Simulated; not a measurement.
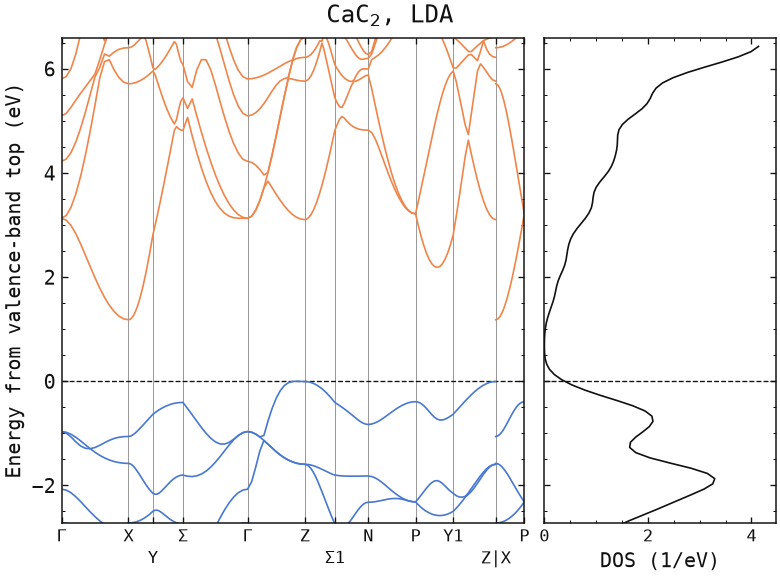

Band structure and density of states. Energies are counted from the top of the valence band. The DOS curve is built from the levels of the k mesh with Gaussians 0.55 eV wide, which also blur the band edges; ripples of that width can come from the mesh.

> What lattice type does the k path imply?

A body-centred tetragonal lattice: the path Γ–X–Y–Σ–Γ–Z–Σ1–N–P–Y1–Z|X–P runs through the special points of its Brillouin zone.

This input was run:

```yaml
crystal:
  lattice:
    - [-1.9342985994, 1.9342985994, 3.2021112425]
    - [1.9342985994, -1.9342985994, 3.2021112425]
    - [1.9342985994, 1.9342985994, -3.2021112425]
  atoms:
    - { symbol: Ca, position: [0.0, 0.0, 0.0] }
    - { symbol: C, position: [0.40210728, 0.40210728, 0.0] }
    - { symbol: C, position: [0.59789272, 0.59789272, 0.0] }
hamiltonian:
  xc: lda
  pseudopotentials: { kind: paw }
kpoints:
  mp_grid: { grid: [10, 10, 10] }
  band_path:
    path:
      - [[0.0, 0.0, 0.0], [0.5, -0.5, 0.0], [0.5, -0.5, 0.1824501431], [0.3412250715, -0.3412250715, 0.3412250715], [0.0, 0.0, 0.0], [0.5, 0.5, -0.5], [0.6587749285, 0.3412250715, -0.3412250715], [0.5, 0.0, 0.0], [0.75, -0.25, -0.25], [0.8175498569, 0.1824501431, -0.5], [0.5, 0.5, -0.5]]
      - [[0.5, -0.5, 0.0], [0.75, -0.25, -0.25]]
    npoints: 14
scf:
  occupations: { method: fermi_dirac, width: 0.05 }
  n_extra_bands: 7
output:
  forces: true
  stress: true
  eigenvalues: true
  fatbands: true
```

System: CaC2, space group I4/mmm (No. 139), 3 atoms in the primitive cell.

Computed with an electronic-structure code: LDA, built-in PAW, no spin polarisation, no spin-orbit coupling, 10×10×10 k mesh, 420 eV cutoff.

> Metal, semiconductor or insulator, and what is the gap?

A semiconductor. The gap along this path is 1.18 eV and indirect, from the valence-band top between Γ and Z to the conduction-band bottom at X; the smallest direct gap is 2.24 eV, at X. At Z the top valence band lies only 0.01 eV lower.

The PAW data sets were made with another functional. LDA, GGA and most meta-GGA functionals understate gaps. The cell is at −4 GPa in this functional. The cell comes from a database of computed structures, and whether it is the stable form of this composition wasn't checked. In reduced coordinates of the cell that was run, X is (0.5, −0.5, 0), Y is (0.5, −0.5, 0.182), Σ is (0.341, −0.341, 0.341), Z is (0.5, 0.5, −0.5), Σ1 is (0.659, 0.341, −0.341), N is (0.5, 0, 0), P is (0.75, −0.25, −0.25) and Y1 is (0.818, 0.182, −0.5).

A run of the LDA band structure behind this (3 atoms in its input) took 8.4 s (wall time) on one thread of Intel Xeon at 2.3 GHz, with a peak memory of 0.38 GiB. Command: `dft run input.yaml --threads 1 --pin off --max-ram 3584MiB --backend cpu --events-out ev --progress --plain --runs-dir out`. The host was shared, and the program was a development build.
